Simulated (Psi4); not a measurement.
**NS (Mononitrogen monosulfide), step by step**

Aim: a geometry optimisation (UB3LYP-D3(BJ)/pcseg-1), then vibrational wavenumbers, then a single-point energy (UCCSD(T)/cc-pVTZ) of NS (Mononitrogen monosulfide). 

The calculation is run with Psi4 1.11.

**Measured values to compare with.**

From NIST CCCBDB, for the gas: dipole moment 1.81 D.

The runs below are set against these values where they give the same quantity.

## 1. Starting point

The species is NS (2 atoms), meant as a doublet with charge 0. SMILES: `[N]=S`. All atoms were displaced at random from a relaxed shape. The run starts from this shape.

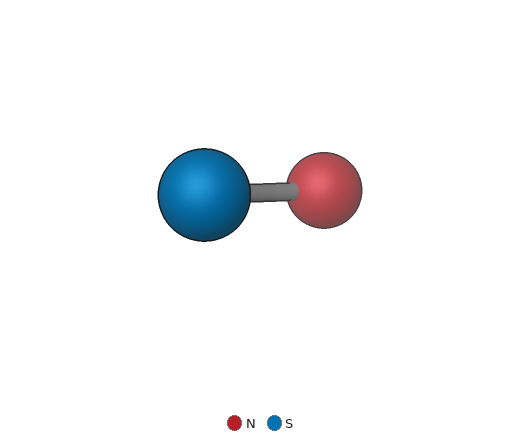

Viewed from a chosen angle; nitrogen red, sulfur blue.

## 2. A structure relaxation at UB3LYP-D3(BJ)/pcseg-1 (density fitting) (run 1)

calc.dat

```
memory 1600 mb

molecule system {
  0 2
  N     -0.004083     0.019702    -0.035206
  S      0.039003    -0.057928     1.487381
}

set {
  reference    uks
  geom_maxiter 60
}

e_tot, wfn = opt("b3lyp-d3bj/pcseg-1", return_wfn=True)
print_variables()
```

Run with:

```console
$ psi4 -i calc.dat -o calc.out -n 1
```

calc.out:

```text
[...]
  Running in c2v symmetry.
[...]
  Nuclear repulsion =   38.859743038300834
[...]
  Multiplicity = 2
[...]
  Nalpha       = 12
  Nbeta        = 11
[...]
    Number of basis functions: 32
[...]
   @DF-UKS iter   1:  -452.63268965427898   -1.13879e-01   3.55059e-02 DIIS/ADIIS
[...]
   @DF-UKS iter   9:  -452.85505844171053   -7.16227e-12   9.43843e-09 DIIS
[...]
   @S^2 Observed:                7.559279424E-01
[...]
  @DF-UKS Final Energy:  -452.85505844171053
   => Energetics <=
    Nuclear Repulsion Energy =             39.1260235102147504
    One-Electron Energy =                -701.1906550984949718
    Two-Electron Energy =                 235.4124457948368558
    DFT Exchange-Correlation Energy =     -26.2014376043347959
    Empirical Dispersion Energy =          -0.0014350439323860
    VV10 Nonlocal Energy =                  0.0000000000000000
    Total Energy =                       -452.8550584417105256
  UHF NO Occupations:
  HONO-2 :    2 B2 1.9989380
  HONO-1 :    2 B1 1.9986767
[...]
  -Total Gradient:
     Atom            X                  Y                   Z
    ------   -----------------  -----------------  -----------------
       1        0.000000000000    -0.000000000000     0.000089057517
       2       -0.000000000000     0.000000000000    -0.000061398585
[...]
```

On the terminal:

```text
Optimizer: Optimization complete!
```

Run time: 13 s. Hardware: 1 thread of Intel Xeon Platinum 8259CL at 2.50GHz (Skylake/Cascade Lake), shared host; peak memory 0.27 GiB.

The path in brief:

```
step  energy from the first frame kept (eV)  largest force (eV/Å)
   0                                 0.0000                0.5369
   1                                -0.0027                0.1233
   2                                -0.0028                0.0046
```

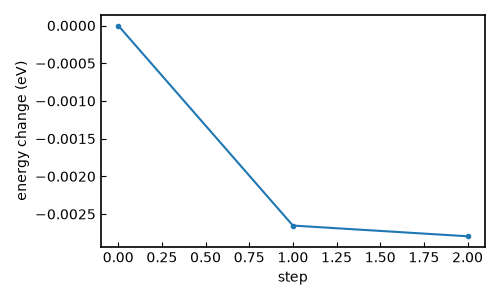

Energy along the run.

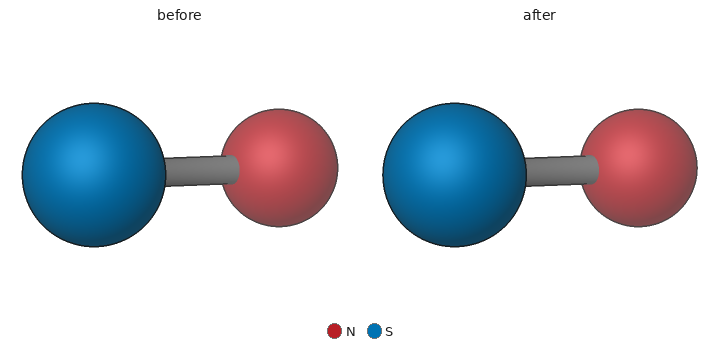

Before and after, at one scale.

After the run. Bond lengths: N1–S2 1.515 Å.

## 3. Vibrational wavenumbers at UB3LYP-D3(BJ)/pcseg-1 (density fitting) (run 2)

ns.inp

```
memory 1.6 GB

molecule mol {
  0 2
  N     -0.003879     0.019335    -0.028000
  S      0.038914    -0.057767     1.484225
}

set reference uks
set t 400.0
set rotational_symmetry_number 1

freq('b3lyp-d3bj/pcseg-1')
print_variables()
```

Run with:

```console
$ psi4 -i ns.inp -o ns.out -n 1
```

ns.out:

```text
[...]
  Running in c2v symmetry.
[...]
  Nuclear repulsion =   39.126015444780300
[...]
  Multiplicity = 2
[...]
  Nalpha       = 12
  Nbeta        = 11
[...]
    Number of basis functions: 32
[...]
   @DF-UKS iter   1:  -452.63027987419952   -9.63727e-02   3.57510e-02 ADIIS/DIIS
[...]
  Running in cs symmetry.
[...]
   @DF-UKS iter  13:  -452.85505844168750   -3.97904e-13   2.99348e-09 DIIS
[...]
   @S^2 Observed:                7.559279479E-01
[...]
  @DF-UKS Final Energy:  -452.85505844168750
   => Energetics <=
    Nuclear Repulsion Energy =             39.1260093156382638
    One-Electron Energy =                -701.1906278200979159
    Two-Electron Energy =                 235.4124324688902163
    DFT Exchange-Correlation Energy =     -26.2014373621959749
    Empirical Dispersion Energy =          -0.0014350439220763
    VV10 Nonlocal Energy =                  0.0000000000000000
    Total Energy =                       -452.8550584416875040
  UHF NO Occupations:
  HONO-2 :    2App 1.9989380
  HONO-1 :    9 Ap 1.9986767
[...]
  -Total Gradient:
     Atom            X                  Y                   Z
    ------   -----------------  -----------------  -----------------
       1        0.000000000000     0.000000049529     0.000088486631
       2        0.000000000000    -0.000000034047    -0.000060827745
[...]
  ==> Harmonic Vibrational Analysis <==
[...]
  Freq [cm^-1]                1224.2665
[...]
  IR activ [km/mol]            10.5376
[...]
  Total E_0, Enthalpy at 0 [K]                                                         -452.85226936 [Eh]
[...]
  Total H, Enthalpy at  400.00 [K]                                                     -452.84776674 [Eh]
[...]
  Total G, Gibbs energy at  400.00 [K]                                                 -452.88225381 [Eh]
[...]
```

It took 22 s on 1 thread of Intel Xeon Platinum 8259CL at 2.50GHz (Skylake/Cascade Lake), shared host; peak memory 0.26 GiB.

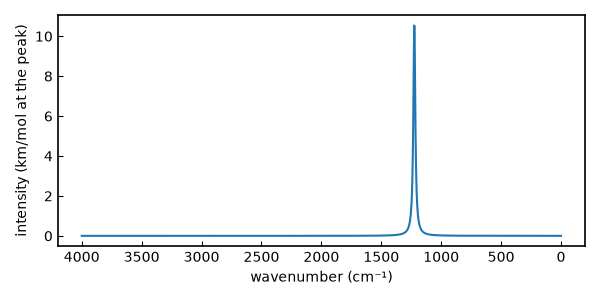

Harmonic infrared spectrum, unscaled, lines broadened by 10 cm⁻¹.

## 4. A single-point energy at UCCSD(T)/cc-pVTZ (run 3)

job.in

```
memory 1600 MB

molecule geom {
  0 2
  N     -0.00733025     0.03653785    -0.05291233
  S      0.07353680    -0.10916381     2.80477876
  units bohr
}

set globals {
  basis cc-pVTZ
  reference uhf
  scf_type pk
  freeze_core true
}

e_tot = energy('ccsd(t)')
```

Run with:

```console
$ psi4 job.in job.out -n 1
```

job.out:

```text
[...]
  Running in c2v symmetry.
[...]
  Nuclear repulsion =   39.126015448366793
[...]
  Multiplicity = 2
[...]
  Nalpha       = 12
  Nbeta        = 11
[...]
    Number of basis functions: 64
[...]
   @UHF iter   1:  -451.87590507273518   -6.15935e-01   8.80476e-03 ADIIS/DIIS
[...]
   @UHF iter  21:  -451.94317246850471    2.44427e-12   9.56814e-09 DIIS
[...]
   @S^2 Observed:                8.004328385E-01
[...]
  @UHF Final Energy:  -451.94317246850471
   => Energetics <=
    Nuclear Repulsion Energy =             39.1260154483667932
    One-Electron Energy =                -700.8840685620228896
    Two-Electron Energy =                 209.8148806451513053
    Total Energy =                       -451.9431724685047129
  UHF NO Occupations:
  HONO-2 :    2 B1 1.9912694
  HONO-1 :    2 B2 1.9865187
  HONO-0 :    3 B1 1.0000000
  LUNO+0 :    3 B2 0.0134813
  LUNO+1 :    4 B1 0.0087306
[...]
 Multipole Moments:
 ------------------------------------------------------------------------------------
     Multipole            Electronic (a.u.)      Nuclear  (a.u.)        Total (a.u.)
 ------------------------------------------------------------------------------------
 L = 1.  Multiply by 2.5417464519 to convert [e a0] to [Debye]
 Dipole X            :          0.0000000            0.0000000            0.0000000
 Dipole Y            :          0.0000000            0.0000000            0.0000000
 Dipole Z            :          0.6080535            0.0152348            0.6232884
 Magnitude           :                                                    0.6232884
[...]
      * MP2 total energy                      = -452.289672943098708
[...]
      * CCSD total energy                     = -452.307109477345250
[...]
      * CCSD(T) total energy                     = -452.329102853896870
[...]
```

Wall time 12 s (1 thread of Intel Xeon Platinum 8259CL at 2.50GHz (Skylake/Cascade Lake), shared host); peak memory 0.43 GiB.

## 5. Summary of results

```
                                                                            quantity             value
                               run 1, UB3LYP-D3(BJ)/pcseg-1: total energy at the end     -452.85506 Eh
                                         run 1, UB3LYP-D3(BJ)/pcseg-1: dipole moment            1.80 D
                    run 1, UB3LYP-D3(BJ)/pcseg-1: HOMO energy (highest over α and β)          -6.06 eV
                     run 1, UB3LYP-D3(BJ)/pcseg-1: LUMO energy (lowest over α and β)          -3.85 eV
                                           run 1, UB3LYP-D3(BJ)/pcseg-1: bond length           1.515 Å
                                     run 1, UB3LYP-D3(BJ)/pcseg-1: dispersion energy      -3.77 kJ/mol
                                                  run 1, UB3LYP-D3(BJ)/pcseg-1: ⟨S²⟩             0.756
                                   run 2, UB3LYP-D3(BJ)/pcseg-1: harmonic wavenumber         1224 cm⁻¹
                                     run 2, UB3LYP-D3(BJ)/pcseg-1: zero-point energy        7.3 kJ/mol
run 2, UB3LYP-D3(BJ)/pcseg-1: ideal-gas entropy at 400 K (symmetry number 1 as used)  54.1 cal/(mol K)
                                               run 3, UCCSD(T)/cc-pVTZ: total energy     -452.32910 Eh
 run 3, UCCSD(T)/cc-pVTZ: HOMO energy (Hartree–Fock orbitals) (highest over α and β)         -10.15 eV
  run 3, UCCSD(T)/cc-pVTZ: LUMO energy (Hartree–Fock orbitals) (lowest over α and β)           0.66 eV
                run 3, UCCSD(T)/cc-pVTZ: correlation energy (6 core orbitals frozen)        -385.9 mEh
                                             run 3, UCCSD(T)/cc-pVTZ: (T) correction        -21.99 mEh
                          run 3, UCCSD(T)/cc-pVTZ: ⟨S²⟩ of the reference determinant             0.800
                                              run 3, UCCSD(T)/cc-pVTZ: T1 diagnostic             0.052
```

**Reading.** The optimisation (run 1, UB3LYP-D3(BJ)/pcseg-1) took 3 steps and changed the energy by -0.003 eV. The one mode (run 2, UB3LYP-D3(BJ)/pcseg-1) is real, so the shape is a minimum at this level. At UB3LYP-D3(BJ)/pcseg-1: The measured dipole moment is 1.81 D (NIST CCCBDB); the computed value is 0.01 D (0.6 %) too low. The T1 diagnostic (run 3, UCCSD(T)/cc-pVTZ) of 0.052 is above the customary mark for such species, so a single reference may not serve. The triples (run 3, UCCSD(T)/cc-pVTZ) make up 5.7 % of the correlation energy.
